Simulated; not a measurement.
# Sn: a response run at many settings

This session takes Sn and sets out to vary one setting at a time.

Method: DFT LDA, scalar-relativistic, plane waves, PAW.

3 further runs of the same task are left out: 3 set aside as unsound or not needed.

## 1. The structure to begin with

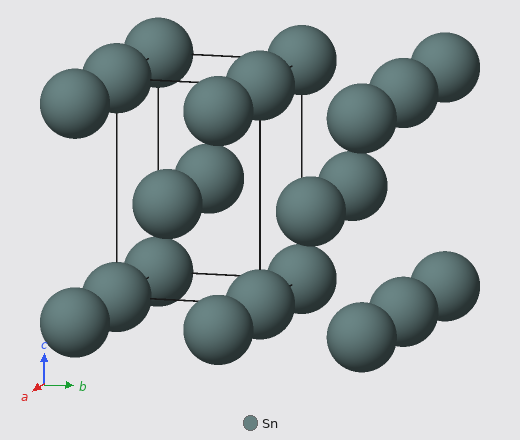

The starting structure, seen slightly off an axis (tin teal). 2×2×1 cells are drawn. Atoms on the faces are drawn again on the opposite ones. The cell drawn here is the conventional one.

Coordinates:

```xyz
1
Lattice="-1.6313 1.6313 2.4290 1.6313 -1.6313 2.4290 1.6313 1.6313 -2.4290" Properties=species:S:1:pos:R:3 pbc="T T T"
Sn    0.0000    0.0000    0.0000
```

This cell was relaxed beforehand with the same method: volume 25.86 Å³/atom, gap on the mesh none (metal).

## 2. The reference run: elastic constants

Input file input.yaml:

```yaml
crystal:
  lattice:
    - [-1.6313453157, 1.6313453157, 2.4290088677]
    - [1.6313453157, -1.6313453157, 2.4290088677]
    - [1.6313453157, 1.6313453157, -2.4290088677]
  atoms:
    - { symbol: Sn, position: [0.0, 0.0, 0.0] }
basis:
  ecutwfc: 420
kpoints:
  mp_grid: { grid: [20, 20, 20] }
hamiltonian:
  xc: lda
scf:
  occupations: { method: fermi_dirac, width: 0.15 }
output:
  forces: true
  stress: true
  eigenvalues: true
elastic:
  mode: relaxed_ion
  stencil: two_point
```

Command:

```sh
dft run input.yaml --threads 1 --pin off --max-ram 3072MiB --backend cpu --events-out ev --progress --plain --runs-dir out
```

Standard output, cut to the lines that bear on the results:

```text
Warning: RAYON_NUM_THREADS=1 ignored (pool sized by the plan → 1); use --threads N
band count auto-derived: 12 (N_el = 14.0; filled up to band 7; 11 by the electrons, moments and atoms)
[...]
Pseudopotentials: kind: paw
Pseudopotential: Sn, paw, valence charge 14, recommended cutoff 420 eV (normal), Sn.paw
Functional definition: SPW92
[...]
Crystal: 1 atoms, lattice volume = 25.857 Å³
Basis set: ecut = 420 eV, 533 PW (Γ)
Bands: 12, of which v1, the nominal top of the filled ones, is band 7 counted from 1 (6 counted from 0)
Symmetry: 16 space group operations
Space group: I4/mmm (ITA 139), of the structure as read, at distance tolerance 3.0e-5 Å
k-points: 641 of 8000
[...]
SCF iter   1: F=—  HF=-5879.511051 eV  |F-HF|=—  |Δ(HF+E_count)|=         —  Δρ=7.11e-3  dr2=5.98e-3  ethr=1.77e-3  ⟨swp⟩=5.0  Hψ=44820  notcnv=0
[...]
SCF iter   3: F=-5879.507946 eV  HF=-5879.507946 eV  |F-HF|=3.64e-12  |Δ(HF+E_count)|=  4.55e-12  Δρ=3.34e-8  dr2=7.68e-14  ethr=1.00e-12  ⟨swp⟩=3.3  Hψ=47573  notcnv=0
[...]
SCF converged after 9 iterations
Free energy (F): -5879.507945 eV
[...]
E sigma→0 (E₀):  -5879.488699 eV
Entropy (-TS):   -0.038493 eV (-38.493 meV/atom)
Fermi energy:    11.340865 eV
[...]
--- Forces (eV/Å), atoms counted from 1 ---
  atom   1  Sn    -0.00000000     0.00000000     0.00000000
[...]
--- Stress (GPa, compression-positive) ---
        0.004346      -0.000000      -0.000000
       -0.000000       0.004346      -0.000000
[...]
  strain η (Voigt 11):  stress-route row diagonal C_11 = 80.60 GPa, energy-path curvature d²(F+E_count+ΔE)/dδ²/Ω₀ = 80.59 GPa
         δ    σ_11 (GPa)             F (eV)   n_scf  n_hpsi   n_pw
    -2.000e-3      -0.1674       -5879.5079182       6  257785    533   relax 0 steps, max|allowed force component| 0.00e0 eV/Å
     2.000e-3       0.1550       -5879.5079213       4  214776    536   relax 0 steps, max|allowed force component| 0.00e0 eV/Å
  strain η (Voigt 33):  stress-route row diagonal C_33 = 64.52 GPa, energy-path curvature d²(F+E_count+ΔE)/dδ²/Ω₀ = 64.52 GPa
         δ    σ_33 (GPa)             F (eV)   n_scf  n_hpsi   n_pw
    -2.000e-3      -0.1276       -5879.5079252       6  141471    536   relax 0 steps, max|allowed force component| 0.00e0 eV/Å
     2.000e-3       0.1305       -5879.5079240       4  116059    536   relax 0 steps, max|allowed force component| 0.00e0 eV/Å
  strain η (Voigt 23):  stress-route row diagonal C_44 = 14.79 GPa, energy-path curvature d²(F+E_count+ΔE)/dδ²/Ω₀ = 14.79 GPa
         δ    σ_23 (GPa)             F (eV)   n_scf  n_hpsi   n_pw
    -2.000e-3      -0.0296       -5879.5079407       5  425883    536   relax 0 steps, max|allowed force component| 0.00e0 eV/Å
     2.000e-3       0.0296       -5879.5079407       3  372467    536   relax 0 steps, max|allowed force component| 0.00e0 eV/Å
  strain η (Voigt 12):  stress-route row diagonal C_66 = -1.48 GPa, energy-path curvature d²(F+E_count+ΔE)/dδ²/Ω₀ = -1.47 GPa
         δ    σ_12 (GPa)             F (eV)   n_scf  n_hpsi   n_pw
    -2.000e-3       0.0030       -5879.5079462       5  235199    536   relax 0 steps, max|allowed force component| 0.00e0 eV/Å
     2.000e-3      -0.0030       -5879.5079462       3  203768    536   relax 0 steps, max|allowed force component| 0.00e0 eV/Å
```

It took 2.7 min on 1 thread of Intel Xeon Platinum 8375C at 2.90GHz (Ice Lake), shared host; peak memory 0.96 GiB.

## 3. Trial: occupations fixed

Edit input.yaml of step 2 so:

```diff
@@ -14,3 +14,4 @@
 scf:
-  occupations: { method: fermi_dirac, width: 0.15 }
+  occupations: { method: fixed }
+  max_iter: 60
 output:
```

Command:

```sh
dft run input.yaml --threads 1 --pin off --max-ram 3072MiB --backend cpu --events-out ev --progress --plain --runs-dir out
```

Standard output:

```text
Warning: RAYON_NUM_THREADS=1 ignored (pool sized by the plan → 1); use --threads N
Engine: dft, x86_64-unknown-linux-gnu
[... 3 set-up lines as earlier in the session ...]
  exchange = slater_x
  correlation = pw_c
Crystal: 1 atoms, lattice volume = 25.857 Å³
Basis set: ecut = 420 eV, 533 PW (Γ)
Bands: 11, of which v1, the nominal top of the filled ones, is band 7 counted from 1 (6 counted from 0)
[... 2 set-up lines as earlier in the session ...]
k-points: 641 of 8000
Non-local potential: Sn, projectors of the file, l = 0: 2, l = 1: 2, l = 2: 2, l = 3: 2
PAW form: soft (Blöchl's): semilocal exchange-correlation on the pseudo side does not see the compensation charge
PAW frozen core: Sn, regenerated for the run's functional, and the local potential with it (the file was generated under x = pbe(κ = 0.804, μ = 0.2195149727645171), c = pbe(β = 0.06672455060314922))
PAW one-centre angular grid: Sn, 590 points (default); XC on 64 Gauss nodes
Initial density: superposition of atomic densities (neutral atoms: chi_scale 0, normalization atom), corrected by the library's trained network
Initial wavefunctions: pseudopotential atomic-orbital guess
Functional: x = slater, c = lda
SCF iter   1: F=—  HF=-5878.105241 eV  |F-HF|=—  |Δ(HF+E_count)|=         —  Δρ=1.19e-2  dr2=2.11e-2  ethr=1.77e-3  ⟨swp⟩=4.4  Hψ=36166  notcnv=0  defer=1282
preconditioner: auto → none  [insulator: Δε(μ)=0.000 eV  Ē_g=2.593 eV  n_scr=8 (ndim 8)  ℏωp=0.1 eV  f_vac=0.000  ε∞_Penn≈1.0]
SCF iter   2: F=—  HF=-5878.100327 eV  |F-HF|=—  |Δ(HF+E_count)|=   4.91e-3  Δρ=5.79e-3  dr2=4.50e-3  ethr=1.50e-4  ⟨swp⟩=1.1  Hψ=12215  notcnv=0  defer=1159
SCF iter   3: F=—  HF=-5878.099354 eV  |F-HF|=—  |Δ(HF+E_count)|=   9.73e-4  Δρ=7.68e-4  dr2=1.16e-4  ethr=3.21e-5  ⟨swp⟩=3.0  Hψ=12195  notcnv=0  defer=1282
SCF iter   4: F=—  HF=-5878.099274 eV  |F-HF|=—  |Δ(HF+E_count)|=   7.98e-5  Δρ=1.58e-4  dr2=3.33e-6  ethr=8.29e-7  ⟨swp⟩=2.0  Hψ=12820  notcnv=0  defer=1279
SCF iter   5: F=—  HF=-5878.099271 eV  |F-HF|=—  |Δ(HF+E_count)|=   2.52e-6  Δρ=6.34e-5  dr2=6.74e-7  ethr=2.38e-8  ⟨swp⟩=2.0  Hψ=11542  notcnv=0
SCF iter   6: F=—  HF=-5878.099271 eV  |F-HF|=—  |Δ(HF+E_count)|=   1.49e-8  Δρ=1.31e-5  dr2=3.17e-8  ethr=4.82e-9  ⟨swp⟩=2.0  Hψ=10616  notcnv=0
SCF iter   7: F=—  HF=-5878.099271 eV  |F-HF|=—  |Δ(HF+E_count)|=   1.92e-8  Δρ=1.43e-6  dr2=2.82e-10  ethr=2.27e-10  ⟨swp⟩=2.0  Hψ=11539  notcnv=0
SCF iter   8: F=—  HF=-5878.099271 eV  |F-HF|=—  |Δ(HF+E_count)|=   1.20e-9  Δρ=7.56e-8  dr2=8.21e-13  ethr=2.01e-12  ⟨swp⟩=2.0  Hψ=11383  notcnv=0
SCF iter   9: F=-5878.099271 eV  HF=-5878.099271 eV  |F-HF|=0.00e0  |Δ(HF+E_count)|=  1.82e-12  Δρ=3.22e-9  dr2=1.70e-15  ethr=1.00e-12  ⟨swp⟩=5.9  Hψ=32984  notcnv=0
WARN: a fill by count may have filled part of one level: at k-index 0 the highest filled band, 19.352782 eV, and the lowest empty band, 19.352782 eV, stand 3.553e-15 eV apart, within the solve's uncertainty, 3.162e-7 eV. If they are one level, whatever splits it, however little, can move the result. A smearing (`scf.occupations.method` with a `width`) well over the split that the run's distortions make, where the deck can take one, can fill the level evenly. On an open shell (a free atom, a radical) an even fill, a smearing's or one that the run's symmetry operations hold, can lie tenths of an eV above a state that splits the level, and an energy difference taken against it is then off by as much. To look for that state on an open shell, re-run with `crystal.symmetry.detect: false`, without `crystal.symmetry.time_reversal: true` (on a non-collinear deck from a starting moment too), where the deck allows it, and compare the energies; that run can end on one of several states, or fail to converge. If the gap is true, a tighter SCF threshold (`scf.convergence.dr2_threshold`, or `saddle.dr2_threshold`, `phonons.dr2_threshold` by `fd` or `hamiltonian.hubbard.lr.dr2_threshold` where that key governs the SCF) lowers that uncertainty; where it stays it is the eigensolver's: a larger `scf.n_extra_bands` or, on support functions, `scf.eigensolver.kind: davidson` lowers it. See `scf.occupations.method`, Limitations, in the input reference
SCF 1 converged in 9 iterations: F = -5878.099271 eV  dr2 = 1.70e-15
Step failed. What follows is not a result of the run: it is the report of the last solve that finished, which converged after 9 SCF iterations.
Free energy (F): -5878.099271 eV
Harris-Foulkes:  -5878.099271 eV  (|F-HF|=0.00e0)
Internal energy: -5878.099271 eV  (E = F + TS)
E sigma→0 (E₀):  -5878.099271 eV
Fermi energy:    19.352782 eV
--- Per-component energies (eV) ---
  E_band       = -71.286051
  E_kinetic    = 189.969363
  E_local      = -796.456423  (includes V_loc(G=0)·N_el)
  E_nonlocal   = -28.384142
  E_hartree    = 507.132754
  E_xc         = -380.650888
  E_vxc        = -100.395033  (∫ρ·V_xc dr)
  E_paw        = -3991.867233  (= ΣΔE_a)
  E_vpaw       = -350.285323  (= ΣTr[D̂ρ^β])
  E_aug_tail   = -0.000000  (compensation charges beyond the density's cutoff)
  E_ewald      = -1378.267599
  E_core_change = 0.424898  (= ΣΔE_core)
  E_smearing   = -0.000000  (= −TS)
  E_closure    = 0.000000  (closes the sum)
  Σ components = -5878.099271   (vs F -5878.099271, Δ=0.00e0)
--- Forces (eV/Å), atoms counted from 1 ---
  atom   1  Sn    -0.00000000     0.00000000     0.00000000
  max |Σ_I F_I| component: 1.77e-30 eV/Å
--- Stress (GPa, compression-positive) ---
       12.160401      -0.000000      -0.000000
       -0.000000      12.160401       0.000000
       -0.000000       0.000000      12.268397
  P = ⅓ Tr σ = 12.1964 GPa (121.964 kbar)
--- Band table (eV; the first three rows and the last of 641) ---
  k-point 0: bands = ["-10.0125", "-9.9747", "-9.9747", "-9.9163", "-9.8647", "-0.1859", "19.3528", "19.3528", "19.4067", "22.1358", "23.4434"]
  k-point 1: bands = ["-10.0064", "-9.9775", "-9.9705", "-9.9148", "-9.8667", "-0.1119", "18.9195", "19.0092", "19.0647", "21.5567", "23.9766"]
  k-point 2: bands = ["-9.9888", "-9.9857", "-9.9584", "-9.9116", "-9.8717", "0.1102", "17.9979", "18.1438", "18.3440", "20.6729", "24.6017"]
  k-point 640: bands = ["-10.1044", "-10.0272", "-9.7982", "-9.7855", "-9.7855", "5.8918", "7.2193", "13.9124", "13.9124", "17.5181", "17.7112"]
End of that report.
Error: elastic constants: refused after the reference cell's SCF. The lowest 7 bands at every k-point are filled, with no smearing (scf.occupations.method: fixed, or a scf.occupations.width too small to smear). At k = (0.000000, 0.000000, 0.000000) (k-index 0) the highest filled band, 19.352782 eV, and the lowest empty band, 19.352782 eV, cannot be told apart: 3.553e-15 eV apart, within the solve's uncertainty, 3.162e-7 eV. If they are one level, only part of it is filled; where a distorted cell splits that level, the result keeps changing however small elastic.amplitude is made. If the two levels are distinct, lower that uncertainty (tighten scf.convergence.dr2_threshold (unset: the batch's own, tighter default); where that does not lower it, raise scf.n_extra_bands). Otherwise set scf.occupations.method: fermi_dirac with scf.occupations.width left out (that changes the method: the result is a smeared one, and can differ much where the gap is narrow; this check is not made under a smearing, and the result can still depend on the amplitude or on the k-point mesh: how to check it, for each kind of run, stands in the Limitations named next). See scf.occupations.method, Limitations, in the input reference. The run ends with this error and its own result is not written
```

Wall time 16 s (1 thread of Intel Xeon Platinum 8375C at 2.90GHz (Ice Lake), shared host); peak memory 0.48 GiB.

The run did not reach its result, so its numbers are not used.

## 4. Changed: strain amplitude 0.02

Edit input.yaml of step 3 so:

```diff
@@ -14,4 +14,3 @@
 scf:
-  occupations: { method: fixed }
-  max_iter: 60
+  occupations: { method: fermi_dirac, width: 0.15 }
 output:
@@ -23 +22,2 @@
   stencil: two_point
+  amplitude: 0.02
```

Command:

```sh
dft run input.yaml --threads 1 --pin off --max-ram 3072MiB --backend cpu --events-out ev --progress --plain --runs-dir out
```

Standard output, cut to the lines that bear on the results:

```text
Warning: RAYON_NUM_THREADS=1 ignored (pool sized by the plan → 1); use --threads N
band count auto-derived: 12 (N_el = 14.0; filled up to band 7; 11 by the electrons, moments and atoms)
[...]
[... 3 set-up lines as earlier in the session ...]
[...]
Crystal: 1 atoms, lattice volume = 25.857 Å³
Basis set: ecut = 420 eV, 533 PW (Γ)
Bands: 12, of which v1, the nominal top of the filled ones, is band 7 counted from 1 (6 counted from 0)
[... 2 set-up lines as earlier in the session ...]
k-points: 641 of 8000
[...]
SCF iter   1: F=—  HF=-5879.511051 eV  |F-HF|=—  |Δ(HF+E_count)|=         —  Δρ=7.11e-3  dr2=5.98e-3  ethr=1.77e-3  ⟨swp⟩=5.0  Hψ=44820  notcnv=0
[...]
     2.000e-2       1.2315       -5879.5059179       6  144060    541   relax 0 steps, max|allowed force component| 0.00e0 eV/Å
  strain η (Voigt 23):  stress-route row diagonal C_44 = 15.00 GPa, energy-path curvature d²(F+E_count+ΔE)/dδ²/Ω₀ = 14.91 GPa
         δ    σ_23 (GPa)             F (eV)   n_scf  n_hpsi   n_pw
    -2.000e-2      -0.3001       -5879.5074641       7  502789    533   relax 0 steps, max|allowed force component| 0.00e0 eV/Å
     2.000e-2       0.3001       -5879.5074641       5  448257    533   relax 0 steps, max|allowed force component| 0.00e0 eV/Å
  strain η (Voigt 12):  stress-route row diagonal C_66 = -1.54 GPa, energy-path curvature d²(F+E_count+ΔE)/dδ²/Ω₀ = -1.50 GPa
         δ    σ_12 (GPa)             F (eV)   n_scf  n_hpsi   n_pw
    -2.000e-2       0.0307       -5879.5079948       7  278373    528   relax 0 steps, max|allowed force component| 0.00e0 eV/Å
     2.000e-2      -0.0307       -5879.5079948       5  245578    528   relax 0 steps, max|allowed force component| 0.00e0 eV/Å
```

Run time: 3 min. Hardware: 1 thread of Intel Xeon Platinum 8375C at 2.90GHz (Ice Lake), shared host; peak memory 0.96 GiB.

## 5. Changed: four-point strain stencil

Edit input.yaml of step 4 so:

```diff
@@ -21,3 +21,2 @@
   mode: relaxed_ion
-  stencil: two_point
-  amplitude: 0.02
+  stencil: four_point
```

Command:

```sh
dft run input.yaml --threads 1 --pin off --max-ram 3072MiB --backend cpu --events-out ev --progress --plain --runs-dir out
```

Standard output, cut to the lines that bear on the results:

```text
Warning: RAYON_NUM_THREADS=1 ignored (pool sized by the plan → 1); use --threads N
band count auto-derived: 12 (N_el = 14.0; filled up to band 7; 11 by the electrons, moments and atoms)
[...]
[... 3 set-up lines as earlier in the session ...]
[...]
Crystal: 1 atoms, lattice volume = 25.857 Å³
Basis set: ecut = 420 eV, 533 PW (Γ)
Bands: 12, of which v1, the nominal top of the filled ones, is band 7 counted from 1 (6 counted from 0)
[... 2 set-up lines as earlier in the session ...]
k-points: 641 of 8000
[...]
SCF iter   1: F=—  HF=-5879.511051 eV  |F-HF|=—  |Δ(HF+E_count)|=         —  Δρ=7.11e-3  dr2=5.98e-3  ethr=1.77e-3  ⟨swp⟩=5.0  Hψ=44820  notcnv=0
[...]
     2.000e-3       0.0296       -5879.5079407       2  351059    536   relax 0 steps, max|allowed force component| 0.00e0 eV/Å
     4.000e-3       0.0592       -5879.5079264       4  390667    536   relax 0 steps, max|allowed force component| 0.00e0 eV/Å
  strain η (Voigt 12):  stress-route row diagonal C_66 = -1.47 GPa, energy-path curvature d²(F+E_count+ΔE)/dδ²/Ω₀ = -1.47 GPa
    cells at ±δ against ±2δ: C66 -1.48 and -1.48 GPa, apart by 0.31 % of the column's largest entry
         δ    σ_12 (GPa)             F (eV)   n_scf  n_hpsi   n_pw
    -4.000e-3       0.0059       -5879.5079480       6  250536    533   relax 0 steps, max|allowed force component| 0.00e0 eV/Å
    -2.000e-3       0.0030       -5879.5079462       2  203368    536   relax 0 steps, max|allowed force component| 0.00e0 eV/Å
     2.000e-3      -0.0030       -5879.5079462       2  193550    536   relax 0 steps, max|allowed force component| 0.00e0 eV/Å
     4.000e-3      -0.0059       -5879.5079480       4  215376    533   relax 0 steps, max|allowed force component| 0.00e0 eV/Å
```

Run time: 5.2 min. Hardware: 1 thread of Intel Xeon Platinum 8375C at 2.90GHz (Ice Lake), shared host; peak memory 0.96 GiB.

## 6. The same with ions clamped

Edit input.yaml of step 5 so:

```diff
@@ -20,3 +20,3 @@
 elastic:
-  mode: relaxed_ion
-  stencil: four_point
+  mode: clamped_ion
+  stencil: two_point
```

Command:

```sh
dft run input.yaml --threads 1 --pin off --max-ram 3072MiB --backend cpu --events-out ev --progress --plain --runs-dir out
```

Standard output, cut to the lines that bear on the results:

```text
[...]
SCF converged after 9 iterations
Free energy (F): -5879.507945 eV
[...]
E sigma→0 (E₀):  -5879.488699 eV
Entropy (-TS):   -0.038493 eV (-38.493 meV/atom)
Fermi energy:    11.340865 eV
[...]
--- Forces (eV/Å), atoms counted from 1 ---
  atom   1  Sn    -0.00000000     0.00000000     0.00000000
[...]
--- Stress (GPa, compression-positive) ---
        0.004346      -0.000000      -0.000000
       -0.000000       0.004346      -0.000000
       -0.000000       0.000000      -0.001836
  P = ⅓ Tr σ = 0.0023 GPa (0.023 kbar)
--- Band table (eV; the first three rows and the last of 641) ---
  k-point 0: bands = ["-10.1816", "-10.1382", "-10.1382", "-10.0822", "-10.0383", "-0.2196", "19.2975", "19.2975", "19.3629", "22.1348", "23.4107", "23.6405"]
[...]
--- Elastic constants: 4 strain directions × 2 members + reference (group order 16) ---
[...]
     2.000e-3       0.1550       -5879.5079213       4  214776    536
  strain η (Voigt 33):  stress-route row diagonal C_33 = 64.52 GPa, energy-path curvature d²(F+E_count+ΔE)/dδ²/Ω₀ = 64.52 GPa
         δ    σ_33 (GPa)             F (eV)   n_scf  n_hpsi   n_pw
    -2.000e-3      -0.1276       -5879.5079252       6  141471    536
     2.000e-3       0.1305       -5879.5079240       4  116059    536
  strain η (Voigt 23):  stress-route row diagonal C_44 = 14.79 GPa, energy-path curvature d²(F+E_count+ΔE)/dδ²/Ω₀ = 14.79 GPa
         δ    σ_23 (GPa)             F (eV)   n_scf  n_hpsi   n_pw
    -2.000e-3      -0.0296       -5879.5079407       5  425883    536
     2.000e-3       0.0296       -5879.5079407       3  372467    536
  strain η (Voigt 12):  stress-route row diagonal C_66 = -1.48 GPa, energy-path curvature d²(F+E_count+ΔE)/dδ²/Ω₀ = -1.47 GPa
         δ    σ_12 (GPa)             F (eV)   n_scf  n_hpsi   n_pw
    -2.000e-3       0.0030       -5879.5079462       5  235199    536
     2.000e-3      -0.0030       -5879.5079462       3  203768    536
```

Run time: 3 min. Hardware: 1 thread of Intel Xeon Platinum 8375C at 2.90GHz (Ice Lake), shared host; peak memory 0.97 GiB.

## 7. Changed: cutoff 100 eV

Edit input.yaml of step 6 so:

```diff
@@ -8,3 +8,3 @@
 basis:
-  ecutwfc: 420
+  ecutwfc: 100
 kpoints:
@@ -15,2 +15,3 @@
   occupations: { method: fermi_dirac, width: 0.15 }
+  max_iter: 100
 output:
@@ -20,3 +21,3 @@
 elastic:
-  mode: clamped_ion
+  mode: relaxed_ion
   stencil: two_point
```

Command:

```sh
dft run input.yaml --threads 1 --pin off --max-ram 3072MiB --backend cpu --events-out ev --progress --plain --runs-dir out
```

Standard output, cut to the lines that bear on the results:

```text
[...]
SCF converged after 10 iterations
Free energy (F): -5644.815657 eV
[...]
E sigma→0 (E₀):  -5644.793892 eV
Entropy (-TS):   -0.043529 eV (-43.529 meV/atom)
Fermi energy:    9.122131 eV
[...]
--- Forces (eV/Å), atoms counted from 1 ---
  atom   1  Sn     0.00000000    -0.00000000    -0.00000000
[...]
--- Stress (GPa, compression-positive) ---
      -30.688688      -0.000000      -0.000000
       -0.000000     -30.688688       0.000000
       -0.000000       0.000000     -68.637084
  P = ⅓ Tr σ = -43.3382 GPa (-433.382 kbar)
--- Band table (eV; the first three rows and the last of 641) ---
  k-point 0: bands = ["-12.1680", "-9.8540", "-9.8540", "-8.1724", "-5.6870", "-3.6288", "13.0845", "13.0924", "13.0924", "22.8889", "23.6936"]
[...]
--- Elastic constants: 4 strain directions × 2 members + reference (group order 16) ---
[...]
     2.000e-3      69.7972       -5644.7742755       6  105326     64   relax 0 steps, max|allowed force component| 0.00e0 eV/Å
  strain η (Voigt 23):  stress-route row diagonal C_44 = 509.29 GPa, energy-path curvature d²(F+E_count+ΔE)/dδ²/Ω₀ = 5375.18 GPa
         δ    σ_23 (GPa)             F (eV)   n_scf  n_hpsi   n_pw
    -2.000e-3      -1.0069       -5644.8378961       7  379513     64   relax 0 steps, max|allowed force component| 0.00e0 eV/Å
     2.000e-3       1.0302       -5644.8378895       6  337563     64   relax 0 steps, max|allowed force component| 0.00e0 eV/Å
  strain η (Voigt 12):  stress-route row diagonal C_66 = 244.12 GPa, energy-path curvature d²(F+E_count+ΔE)/dδ²/Ω₀ = 5104.42 GPa
         δ    σ_12 (GPa)             F (eV)   n_scf  n_hpsi   n_pw
    -2.000e-3      -0.4812       -5644.8243291       7  207522     64   relax 0 steps, max|allowed force component| 0.00e0 eV/Å
     2.000e-3       0.4953       -5644.8243251       6  180280     64   relax 0 steps, max|allowed force component| 0.00e0 eV/Å
```

It took 56 s on 1 thread of Intel Xeon Platinum 8375C at 2.90GHz (Ice Lake), shared host; peak memory 0.48 GiB.

It ends with a warning: some strained cells fell into another electronic state.

(Continued in part 2 of 2.)
